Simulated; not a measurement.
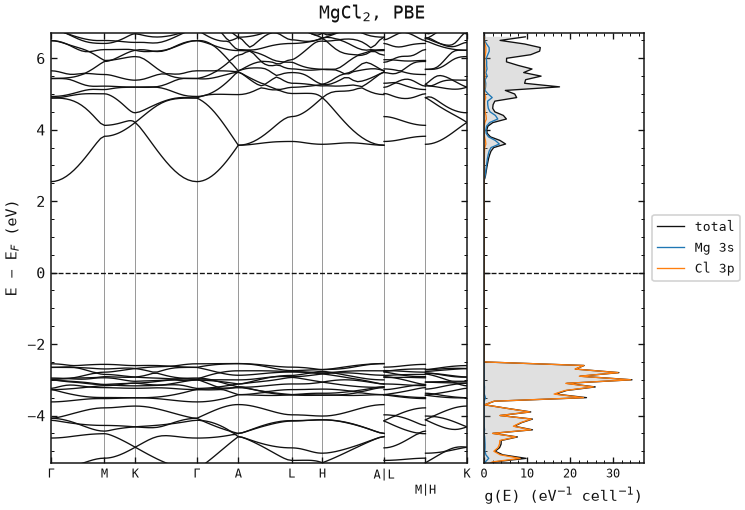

Band structure and density of states. Energies are counted from the Fermi level. The partial curves are projected on Löwdin-orthogonalised atomic shells; they sum to less than the total at higher energies, where shells without a projector contribute.

System: MgCl2, space group P6_222 (No. 180), 9 atoms in the cell.

```cif
data_structure
_symmetry_space_group_name_H-M 'P 1'
_symmetry_Int_Tables_number 1
_cell_length_a 7.2236
_cell_length_b 7.2236
_cell_length_c 8.0495
_cell_angle_alpha 90.000
_cell_angle_beta 90.000
_cell_angle_gamma 120.000
_cell_volume 363.76
loop_
_atom_site_label
_atom_site_type_symbol
_atom_site_fract_x
_atom_site_fract_y
_atom_site_fract_z
_atom_site_occupancy
Mg1 Mg 0.00000 0.50000 0.66667 1
Mg2 Mg 0.50000 0.50000 0.33333 1
Mg3 Mg 0.50000 0.00000 0.00000 1
Cl1 Cl 0.80619 0.61237 0.50000 1
Cl2 Cl 0.19381 0.38763 0.50000 1
Cl3 Cl 0.80619 0.19381 0.83333 1
Cl4 Cl 0.19381 0.80619 0.83333 1
Cl5 Cl 0.38763 0.19381 0.16667 1
Cl6 Cl 0.61237 0.80619 0.16667 1
```

Method: DFT PBE, scalar-relativistic, plane waves, PAW, no spin polarisation, 6×6×4 k mesh.

Read off the fundamental gap and say whether it is direct.

Answer. The material is gapped. The gap along this path is 5.09 eV, from the valence-band top at A to the conduction-band bottom at Γ; the smallest direct gap, at Γ, is only slightly larger at 5.10 eV.

Where is the tallest peak in the window, and which states make it?

Answer. The tallest peak in the window is at −3.0 eV; by projected weight it is Cl 3p almost alone.

The structure is an invented one, so it need not be a known or stable phase.

The PBE single point behind this (9 atoms in its input) took 4.9 min on one thread of Arm Neoverse V2, with a peak memory of 1.5 GiB. Command: `dft run input.yaml --threads 1 --pin off --max-ram 2560MiB --backend cpu --events-out ev --progress --plain --runs-dir out`. The host was shared, and the program was a development build.
